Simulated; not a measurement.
Geometry relaxation of Ni (part 1 of 2)

- system: Ni (Fd-3m, 2 atoms in the cell)
- method: DFT r2SCAN, scalar-relativistic, plane waves, PAW, spin-polarised

The structure was made by swapping elements on the sites of another compound; it need not be a known phase. It belongs to a series of runs on one base structure; here: Sn -> Ni on all its sites, cell and atoms relaxed. Figures and captions count atoms from 1; the log counts them from 0 in places.

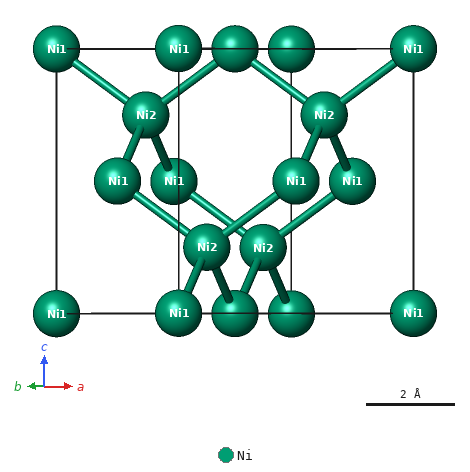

The starting structure (ball-and-stick view of the cell 4 times as large as that of the calculation, set on its symmetry axes, seen at an oblique angle; atoms are numbered from 1 in the order of the input). An atom can appear more than once, as a periodic image. Near neighbours in the periodic cell (some may lie outside the picture): Ni has 4 Ni at 2.63 Å.

The input
```yaml
crystal:
  lattice:
    - [0.0, 3.0398187927, 3.0398187927]
    - [3.0398187927, 0.0, 3.0398187927]
    - [3.0398187927, 3.0398187927, 0.0]
  atoms:
    - { symbol: Ni, position: [0.0, 0.0, 0.0], spin: 1.2 }
    - { symbol: Ni, position: [0.25, 0.25, 0.25], spin: 1.2 }
basis:
  ecutwfc: 500
kpoints:
  mp_grid: { grid: [6, 6, 6] }
hamiltonian:
  xc: r2scan
scf:
  occupations: { method: gaussian, width: 0.1 }
output:
  forces: true
  stress: true
  eigenvalues: true
  populations: true
magnetization:
  spin_polarized: true
relax:
  adjacent_minimum: "off"
  f_tol: 0.05
  max_steps: 60
  cell: { stress_tol: 0.5 }
```

Command:
```bash
dft run input.yaml --threads 1 --pin off --max-ram 2560MiB --backend cpu --events-out ev --progress --plain --runs-dir out
```

What the program printed
```
Engine: dft, x86_64-unknown-linux-gnu
Pseudopotentials: kind: paw
Pseudopotential: Ni, paw, valence charge 18, recommended cutoff 500 eV (meta_gga), Ni.paw
Functional definition: r2SCAN
  parameter k0 = 0.174
  parameter k1 = 0.065
  parameter a1 = 4.9479
  exchange = r2scan_x(k0 = k0, k1 = k1, a1 = a1)
  correlation = r2scan_c
Crystal: 2 atoms, lattice volume = 56.179 Å³
Basis set: ecut = 500 eV, 1411 PW (Γ), exchange–correlation on 128×128×128 points (64 copies of the dense FFT grid, shifted against one another)
Bands: 24, of which v1, the nominal top of the filled ones, is band 18 counted from 1 (17 counted from 0)
Symmetry: 48 space group operations
Space group: Fd-3m (ITA 227), of the structure as read, at distance tolerance 3.8e-5 Å
Magnetic group: BNS 227.128 (UNI 1630), of the structure as read, at distance tolerance 3.8e-5 Å
k-points: 16 of 216
Non-local potential: Ni, projectors of the file, l = 0: 3, l = 1: 2, l = 2: 3, l = 3: 1
PAW form: soft (Blöchl's): semilocal exchange-correlation on the pseudo side does not see the compensation charge
PAW frozen core: Ni, regenerated for the run's functional (the file was generated under x = pbe(κ = 0.804, μ = 0.2195149727645171), c = pbe(β = 0.06672455060314922))
PAW one-centre angular grid: Ni, 590 points (default); XC on 160 Gauss nodes
Initial density: superposition of atomic densities (chi_scale 0.1, normalization cell)
Starting moments: Σ|m| = 2.4 μB on 2 of 2 sites
Initial wavefunctions: pseudopotential atomic-orbital guess
Functional: x = r2scan, c = r2scan; τ floored in thin density (d = 2e-4 eV/Å³)
SCF iter   1: F=—  HF=-11684.027482 eV  |F-HF|=—  |Δ(HF+E_count)|=         —  Δρ=4.99e-2 (↑4.99e-2 ↓2.65e-2)  dr2=2.11e0  dr2_τ=5.51e-3  dr2_m=9.67e-2  M=2.300 μB ∫|m|=2.478 μB  β_m=1.00  ethr=3.10e-3  ⟨swp⟩=5.1  Hψ=3041  notcnv=0
Mixer restart at iter 1: flushing history
preconditioner: auto → none  [metal: Δε(μ)=0.022 eV  Ē_g=6.355 eV  σ=0.100 eV  W_gap=0.12  n_scr=14 (ndim 8)  ℏωp=22.2 eV  f_vac=0.183  D(μ)=7.12/eV (n_scr^D=112)  sad-step TF]
SCF iter   2: F=—  HF=-11685.066515 eV  |F-HF|=—  |Δ(HF+E_count)|=    1.04e0  Δρ=1.88e-2 (↑1.88e-2 ↓1.77e-2)  dr2=5.79e-1  dr2_τ=5.19e-3  dr2_m=1.11e-2  M=2.216 μB ∫|m|=2.584 μB  β_m=1.00  ethr=3.10e-3  ⟨swp⟩=2.6  Hψ=1518  notcnv=0  defer=27  κ⁻¹=1.0e0(r=1)
SCF iter   3: F=—  HF=-11685.833731 eV  |F-HF|=—  |Δ(HF+E_count)|=   7.67e-1  Δρ=1.49e-2 (↑8.01e-3 ↓1.49e-2)  dr2=2.25e-1  dr2_τ=7.39e-4  dr2_m=9.05e-3  M=2.055 μB ∫|m|=2.614 μB  β_m=1.00  ethr=1.61e-3  ⟨swp⟩=3.3  Hψ=1383  notcnv=0  defer=27  κ⁻¹=1.9e-2(r=2)
SCF iter   4: F=—  HF=-11686.134656 eV  |F-HF|=—  |Δ(HF+E_count)|=         —  Δρ=6.64e-3 (↑6.64e-3 ↓3.41e-3)  dr2=2.44e-2  dr2_τ=5.31e-4  dr2_m=3.26e-3  M=1.943 μB ∫|m|=2.591 μB  β_m=1.00  ethr=6.26e-4  ⟨swp⟩=2.8  Hψ=1584  notcnv=0  defer=30
Mixer restart at iter 4: flushing history
SCF iter   5: F=—  HF=-11686.167591 eV  |F-HF|=—  |Δ(HF+E_count)|=   3.29e-2  Δρ=3.57e-3 (↑3.57e-3 ↓2.93e-3)  dr2=1.13e-2  dr2_τ=9.93e-5  dr2_m=4.25e-4  M=1.947 μB ∫|m|=2.562 μB  β_m=1.00  ethr=6.78e-5  ⟨swp⟩=2.4  Hψ=1518  notcnv=0  defer=30  κ⁻¹=1.0e0(r=1)
SCF iter   6: F=—  HF=-11686.186568 eV  |F-HF|=—  |Δ(HF+E_count)|=   1.90e-2  Δρ=2.18e-3 (↑7.20e-4 ↓2.18e-3)  dr2=1.21e-3  dr2_τ=8.75e-6  dr2_m=3.32e-4  M=1.957 μB ∫|m|=2.544 μB  β_m=1.00  ethr=3.13e-5  ⟨swp⟩=2.0  Hψ=1504  notcnv=0  defer=30  κ⁻¹=6.7e-2(r=2)
SCF iter   7: F=—  HF=-11686.188574 eV  |F-HF|=—  |Δ(HF+E_count)|=   2.01e-3  Δρ=1.14e-3 (↑6.81e-4 ↓1.14e-3)  dr2=4.02e-4  dr2_τ=5.26e-6  dr2_m=2.99e-5  M=1.954 μB ∫|m|=2.544 μB  β_m=1.00  ethr=3.37e-6  ⟨swp⟩=2.8  Hψ=1255  notcnv=0  defer=30  κ⁻¹=2.2e-2(r=3)
SCF iter   8: F=—  HF=-11686.191281 eV  |F-HF|=—  |Δ(HF+E_count)|=   2.71e-3  Δρ=6.88e-4 (↑3.90e-4 ↓6.88e-4)  dr2=3.33e-4  dr2_τ=8.93e-7  dr2_m=1.38e-5  M=1.957 μB ∫|m|=2.546 μB  β_m=1.00  ethr=1.12e-6  ⟨swp⟩=2.0  Hψ=1358  notcnv=0  defer=30  κ⁻¹=9.2e-4(r=4)
SCF iter   9: F=—  HF=-11686.191430 eV  |F-HF|=—  |Δ(HF+E_count)|=   1.49e-4  Δρ=3.39e-4 (↑2.29e-4 ↓3.39e-4)  dr2=8.57e-5  dr2_τ=2.88e-7  dr2_m=1.83e-6  M=1.957 μB ∫|m|=2.545 μB  β_m=1.00  ethr=9.25e-7  ⟨swp⟩=1.1  Hψ=773  notcnv=0  defer=30  κ⁻¹=3.9e-4(r=5)
SCF iter  10: F=—  HF=-11686.191501 eV  |F-HF|=—  |Δ(HF+E_count)|=   7.13e-5  Δρ=4.04e-5 (↑2.84e-5 ↓4.04e-5)  dr2=8.82e-7  dr2_τ=3.77e-9  dr2_m=3.48e-8  M=1.957 μB ∫|m|=2.545 μB  β_m=1.00  ethr=2.38e-7  ⟨swp⟩=2.0  Hψ=1337  notcnv=0  defer=30  κ⁻¹=5.5e-6(r=6)
SCF iter  11: F=—  HF=-11686.191504 eV  |F-HF|=—  |Δ(HF+E_count)|=   2.20e-6  Δρ=5.04e-5 (↑2.31e-5 ↓5.04e-5)  dr2=1.49e-6  dr2_τ=2.17e-9  dr2_m=1.08e-7  M=1.957 μB ∫|m|=2.544 μB  β_m=1.00  ethr=2.45e-9  ⟨swp⟩=2.0  Hψ=1211  notcnv=0  defer=30  κ⁻¹=1.7e-6(r=7)
SCF iter  12: F=—  HF=-11686.191505 eV  |F-HF|=—  |Δ(HF+E_count)|=   1.54e-6  Δρ=1.35e-5 (↑1.35e-5 ↓1.18e-5)  dr2=1.59e-7  dr2_τ=2.58e-10  dr2_m=1.50e-9  M=1.958 μB ∫|m|=2.544 μB  β_m=1.00  ethr=2.45e-9  ⟨swp⟩=2.0  Hψ=1344  notcnv=0  defer=30  κ⁻¹=4.3e-7(r=8)
SCF iter  13: F=-11686.191505 eV  HF=-11686.191505 eV  |F-HF|=4.63e-8  |Δ(HF+E_count)|=   1.93e-7  Δρ=3.93e-6 (↑3.93e-6 ↓2.70e-6)  dr2=8.30e-9  dr2_τ=5.91e-11  dr2_m=4.29e-10  M=1.958 μB ∫|m|=2.545 μB  ethr=2.78e-10  ⟨swp⟩=7.6  Hψ=3516  notcnv=0
SCF 1 converged in 13 iterations: F = -11686.191505 eV  dr2 = 8.30e-9
  greatest PAW one-centre occupation: 1.002 electrons in one spin orbital (limit 2), on the Ni atom at site 1 (counted from 0), in its partial waves of l = 1
relax step   1: F+E_penalty+E_count = -11686.19150539 eV  Δ(F+E_penalty+E_count) = +0.000e0 eV  max|allowed force component| = 8.095e-18 eV/Å  Δτ_max = 0.0000 Å  P = -13.936 GPa  Ω = 56.179 Å³  (13 SCF iters, dr2 threshold 1.00e-7 eV, accepted)
Crystal: 2 atoms, lattice volume = 48.357 Å³
Basis set: ecut = 500 eV, 1243 PW (Γ), exchange–correlation on 128×128×128 points (64 copies of the dense FFT grid, shifted against one another)
Initial density: handed on by an earlier stage of this run
Starting moments: Σ|m| = 2.4 μB on 2 of 2 sites; this step starts from the density that it was given
Initial wavefunctions: those handed on with the density
iter 1 solved again at ethr=3.34e-5 eV; its pass at ethr=3.10e-3 eV (dr2=1.20e-2 eV) is discarded
SCF iter   1: F=—  HF=-11686.135881 eV  |F-HF|=—  |Δ(HF+E_count)|=         —  Δρ=3.54e-3 (↑2.84e-3 ↓3.54e-3)  dr2=1.12e-2  dr2_τ=8.24e-2  dr2_m=1.39e-3  M=1.956 μB ∫|m|=2.462 μB  β_m=1.00  ethr=3.34e-5  ⟨swp⟩=2.1  Hψ=4599  notcnv=0
preconditioner: auto → none  [metal: Δε(μ)=0.064 eV  Ē_g=7.327 eV  σ=0.100 eV  W_gap=0.35  n_scr=14 (ndim 8)  ℏωp=23.9 eV  f_vac=0.172  D(μ)=3.96/eV (n_scr^D=58)]
SCF iter   2: F=—  HF=-11686.893926 eV  |F-HF|=—  |Δ(HF+E_count)|=   7.58e-1  Δρ=2.10e-3 (↑1.59e-3 ↓2.10e-3)  dr2=5.78e-3  dr2_τ=4.87e-5  dr2_m=3.30e-4  M=1.913 μB ∫|m|=2.460 μB  β_m=1.00  ethr=3.10e-5  ⟨swp⟩=3.0  Hψ=1695  notcnv=0  κ⁻¹=1.0e0(r=1)
SCF iter   3: F=—  HF=-11686.897647 eV  |F-HF|=—  |Δ(HF+E_count)|=   3.72e-3  Δρ=1.60e-3 (↑1.22e-3 ↓1.60e-3)  dr2=1.89e-3  dr2_τ=1.59e-5  dr2_m=4.62e-5  M=1.908 μB ∫|m|=2.467 μB  β_m=1.00  ethr=1.61e-5  ⟨swp⟩=2.1  Hψ=1181  notcnv=0  defer=1  κ⁻¹=4.1e-2(r=2)
SCF iter   4: F=—  HF=-11686.899061 eV  |F-HF|=—  |Δ(HF+E_count)|=   1.41e-3  Δρ=7.64e-4 (↑7.64e-4 ↓7.49e-4)  dr2=7.54e-4  dr2_τ=6.70e-6  dr2_m=3.25e-6  M=1.906 μB ∫|m|=2.465 μB  β_m=1.00  ethr=5.24e-6  ⟨swp⟩=1.8  Hψ=1118  notcnv=0  defer=2  κ⁻¹=4.6e-3(r=3)
SCF iter   5: F=—  HF=-11686.900657 eV  |F-HF|=—  |Δ(HF+E_count)|=   1.60e-3  Δρ=2.75e-4 (↑2.75e-4 ↓1.83e-4)  dr2=9.35e-6  dr2_τ=1.98e-7  dr2_m=1.36e-5  M=1.904 μB ∫|m|=2.462 μB  β_m=1.00  ethr=2.10e-6  ⟨swp⟩=2.0  Hψ=1352  notcnv=0  defer=8  κ⁻¹=1.2e-4(r=4)
SCF iter   6: F=—  HF=-11686.900687 eV  |F-HF|=—  |Δ(HF+E_count)|=   3.00e-5  Δρ=1.80e-4 (↑1.80e-4 ↓1.56e-4)  dr2=2.91e-6  dr2_τ=1.50e-7  dr2_m=6.60e-6  M=1.904 μB ∫|m|=2.460 μB  β_m=1.00  ethr=2.60e-8  ⟨swp⟩=2.5  Hψ=1137  notcnv=0  defer=8  κ⁻¹=2.8e-5(r=5)
SCF iter   7: F=—  HF=-11686.900781 eV  |F-HF|=—  |Δ(HF+E_count)|=   9.47e-5  Δρ=8.79e-5 (↑5.49e-5 ↓8.79e-5)  dr2=1.74e-6  dr2_τ=3.60e-8  dr2_m=3.93e-7  M=1.904 μB ∫|m|=2.457 μB  β_m=1.00  ethr=8.09e-9  ⟨swp⟩=2.0  Hψ=1356  notcnv=0  defer=10  κ⁻¹=5.4e-7(r=6)
SCF iter   8: F=—  HF=-11686.900837 eV  |F-HF|=—  |Δ(HF+E_count)|=   5.58e-5  Δρ=7.87e-5 (↑3.79e-5 ↓7.87e-5)  dr2=2.89e-6  dr2_τ=1.83e-8  dr2_m=3.34e-7  M=1.903 μB ∫|m|=2.455 μB  β_m=1.00  ethr=4.84e-9  ⟨swp⟩=2.0  Hψ=1350  notcnv=0  defer=11  κ⁻¹=3.1e-7(r=7)
SCF iter   9: F=—  HF=-11686.900889 eV  |F-HF|=—  |Δ(HF+E_count)|=   5.18e-5  Δρ=6.25e-5 (↑2.37e-5 ↓6.25e-5)  dr2=2.63e-6  dr2_τ=3.71e-9  dr2_m=1.97e-7  M=1.903 μB ∫|m|=2.453 μB  β_m=1.00  ethr=4.84e-9  ⟨swp⟩=2.0  Hψ=1358  notcnv=0  defer=11  κ⁻¹=1.1e-7(r=8)
SCF iter  10: F=—  HF=-11686.900907 eV  |F-HF|=—  |Δ(HF+E_count)|=   1.85e-5  Δρ=1.43e-5 (↑4.37e-6 ↓1.43e-5)  dr2=7.57e-8  dr2_τ=2.42e-10  dr2_m=3.01e-8  M=1.902 μB ∫|m|=2.452 μB  β_m=1.00  ethr=4.84e-9  ⟨swp⟩=2.0  Hψ=1328  notcnv=0  defer=12  κ⁻¹=1.0e-6(r=8)
SCF iter  11: F=—  HF=-11686.900909 eV  |F-HF|=—  |Δ(HF+E_count)|=   1.68e-6  Δρ=3.73e-6 (↑2.03e-6 ↓3.73e-6)  dr2=5.85e-9  dr2_τ=8.16e-11  dr2_m=1.80e-9  M=1.902 μB ∫|m|=2.451 μB  β_m=1.00  ethr=2.10e-10  ⟨swp⟩=2.2  Hψ=1311  notcnv=0  defer=13  κ⁻¹=8.7e-7(r=8)
SCF iter  12: F=—  HF=-11686.900910 eV  |F-HF|=—  |Δ(HF+E_count)|=   6.73e-7  Δρ=2.25e-6 (↑1.87e-6 ↓2.25e-6)  dr2=1.00e-9  dr2_τ=3.68e-11  dr2_m=1.23e-9  M=1.902 μB ∫|m|=2.451 μB  β_m=1.00  ethr=1.63e-11  ⟨swp⟩=2.7  Hψ=1490  notcnv=0  defer=14  κ⁻¹=2.6e-7(r=8)
SCF iter  13: F=-11686.900910 eV  HF=-11686.900910 eV  |F-HF|=4.33e-8  |Δ(HF+E_count)|=   3.39e-7  Δρ=9.15e-6 (↑3.68e-6 ↓9.15e-6)  dr2=5.64e-8  dr2_τ=7.04e-11  dr2_m=3.37e-9  M=1.902 μB ∫|m|=2.451 μB  ethr=2.79e-12  ⟨swp⟩=4.6  Hψ=3230  notcnv=0
SCF 2 converged in 13 iterations: F = -11686.900910 eV  dr2 = 5.64e-8
[... from here on the iterations of each SCF are left out, up to the last one ...]
relax step   2: F+E_penalty+E_count = -11686.90091011 eV  Δ(F+E_penalty+E_count) = -7.094e-1 eV  max|allowed force component| = 4.684e-17 eV/Å  Δτ_max = 0.0000 Å  P = -14.681 GPa  Ω = 48.357 Å³  energy of the carried Pulay correction = +5.643e-3 eV  (13 SCF iters, dr2 threshold 2.00e-7 eV, accepted)
Crystal: 2 atoms, lattice volume = 41.297 Å³
Basis set: ecut = 500 eV, 1067 PW (Γ), exchange–correlation on 128×128×128 points (64 copies of the dense FFT grid, shifted against one another)
eigensolver tolerance schedule calibrated: the retry pair's looser diagonalisation under-reported the residual by θ = 0.35 (0.18/decade); ethr = c·dr2/N_el runs at the constant in force after the calibration composes with the one it found (an armed cap, an earlier calibration), c = 3.0e-2
preconditioner: auto → Kerker (q_TF=auto, 2.667 Å⁻¹)  [metal: Δε(μ)=0.043 eV  Ē_g=8.063 eV  σ=0.100 eV  W_gap=0.23  n_scr=14 (ndim 8)  ℏωp=25.8 eV  f_vac=0.110  D(μ)=3.07/eV (n_scr^D=26)]
spin=Collinear: Kerker preconditioning applied to the charge; magnetization (m = ρ↑ − ρ↓) channel mixes plain (no charge-response kernel on spin).
SCF 3 converged in 15 iterations: F = -11687.534092 eV  dr2 = 1.74e-7
relax step   3: F+E_penalty+E_count = -11687.53409209 eV  Δ(F+E_penalty+E_count) = -6.332e-1 eV  max|allowed force component| = 3.296e-17 eV/Å  Δτ_max = 0.0000 Å  P = -13.226 GPa  Ω = 41.297 Å³  energy of the carried Pulay correction = +1.152e-2 eV  (15 SCF iters, dr2 threshold 2.00e-7 eV, accepted)
Crystal: 2 atoms, lattice volume = 34.901 Å³
Basis set: ecut = 500 eV, 893 PW (Γ), exchange–correlation on 128×128×128 points (64 copies of the dense FFT grid, shifted against one another)
eigensolver tolerance schedule calibrated: the retry pair's looser diagonalisation under-reported the residual by θ = 0.34 (0.22/decade); ethr = c·dr2/N_el runs at the constant in force after the calibration composes with the one it found (an armed cap, an earlier calibration), c = 2.1e-2
preconditioner: auto → Kerker (q_TF=auto, 2.742 Å⁻¹)  [metal: Δε(μ)=0.081 eV  Ē_g=8.981 eV  σ=0.100 eV  W_gap=0.41  n_scr=14 (ndim 8)  ℏωp=28.1 eV  f_vac=0.041  D(μ)=2.53/eV (n_scr^D=26)]
spin=Collinear: Kerker preconditioning applied to the charge; magnetization (m = ρ↑ − ρ↓) channel mixes plain (no charge-response kernel on spin).
SCF 4 converged in 15 iterations: F = -11687.972901 eV  dr2 = 2.20e-8
relax step   4: F+E_penalty+E_count = -11687.97290128 eV  Δ(F+E_penalty+E_count) = -4.388e-1 eV  max|allowed force component| = 7.980e-17 eV/Å  Δτ_max = 0.0000 Å  P = -7.329 GPa  Ω = 34.901 Å³  energy of the carried Pulay correction = +1.763e-2 eV  (15 SCF iters, dr2 threshold 2.00e-7 eV, accepted)
Crystal: 2 atoms, lattice volume = 31.084 Å³
Basis set: ecut = 500 eV, 749 PW (Γ), exchange–correlation on 128×128×128 points (64 copies of the dense FFT grid, shifted against one another)
eigensolver tolerance schedule calibrated: the retry pair's looser diagonalisation under-reported the residual by θ = 0.32 (0.20/decade); ethr = c·dr2/N_el runs at the constant in force after the calibration composes with the one it found (an armed cap, an earlier calibration), c = 2.4e-2
preconditioner: auto → Kerker (q_TF=auto, 2.796 Å⁻¹)  [metal: Δε(μ)=0.047 eV  Ē_g=9.671 eV  σ=0.100 eV  W_gap=0.26  n_scr=14 (ndim 8)  ℏωp=29.8 eV  f_vac=0.016  D(μ)=2.47/eV (n_scr^D=26)]
spin=Collinear: Kerker preconditioning applied to the charge; magnetization (m = ρ↑ − ρ↓) channel mixes plain (no charge-response kernel on spin).
SCF 5 converged in 14 iterations: F = -11688.047866 eV  dr2 = 4.61e-9
relax step   5: F+E_penalty+E_count = -11688.04786581 eV  Δ(F+E_penalty+E_count) = -7.496e-2 eV  max|allowed force component| = 1.295e-16 eV/Å  Δτ_max = 0.0000 Å  P = +2.517 GPa  Ω = 31.084 Å³  energy of the carried Pulay correction = +2.169e-2 eV  (14 SCF iters, dr2 threshold 2.00e-7 eV, accepted)
Crystal: 2 atoms, lattice volume = 31.772 Å³
Basis set: ecut = 500 eV, 869 PW (Γ), exchange–correlation on 128×128×128 points (64 copies of the dense FFT grid, shifted against one another)
eigensolver tolerance schedule calibrated: the retry pair's looser diagonalisation under-reported the residual by θ = 0.26 (0.11/decade); ethr = c·dr2/N_el runs at the constant in force after the calibration composes with the one it found (an armed cap, an earlier calibration), c = 8.9e-2
preconditioner: auto → none  [metal: Δε(μ)=0.032 eV  Ē_g=9.465 eV  σ=0.100 eV  W_gap=0.18  n_scr=0 (ndim 8)  ℏωp=29.5 eV  f_vac=0.039  D(μ)=2.50/eV (n_scr^D=26)]
SCF 6 converged in 12 iterations: F = -11688.052825 eV  dr2 = 1.25e-7
relax step   6: F+E_penalty+E_count = -11688.05282489 eV  Δ(F+E_penalty+E_count) = -4.959e-3 eV  max|allowed force component| = 9.252e-17 eV/Å  Δτ_max = 0.0000 Å  P = +0.197 GPa  Ω = 31.772 Å³  energy of the carried Pulay correction = +2.093e-2 eV  (12 SCF iters, dr2 threshold 2.00e-7 eV, accepted)
Basis set: ecut = 500 eV, 869 PW (Γ), exchange–correlation on 108×108×108 points (64 copies of the dense FFT grid, shifted against one another)
Initial wavefunctions: pseudopotential atomic-orbital guess (no wavefunctions were taken with the density)
iter 1 solved again at ethr=2.37e-6 eV; its pass at ethr=3.10e-3 eV (dr2=8.52e-4 eV) is discarded
```

Cost: the r2SCAN cell relaxation behind this (2 atoms in its input) took 23 s (wall time) on one thread of AMD EPYC 9R45 (Zen 5), with a peak memory of 0.54 GiB. The host was shared, so the time is rough. The program was a development build.
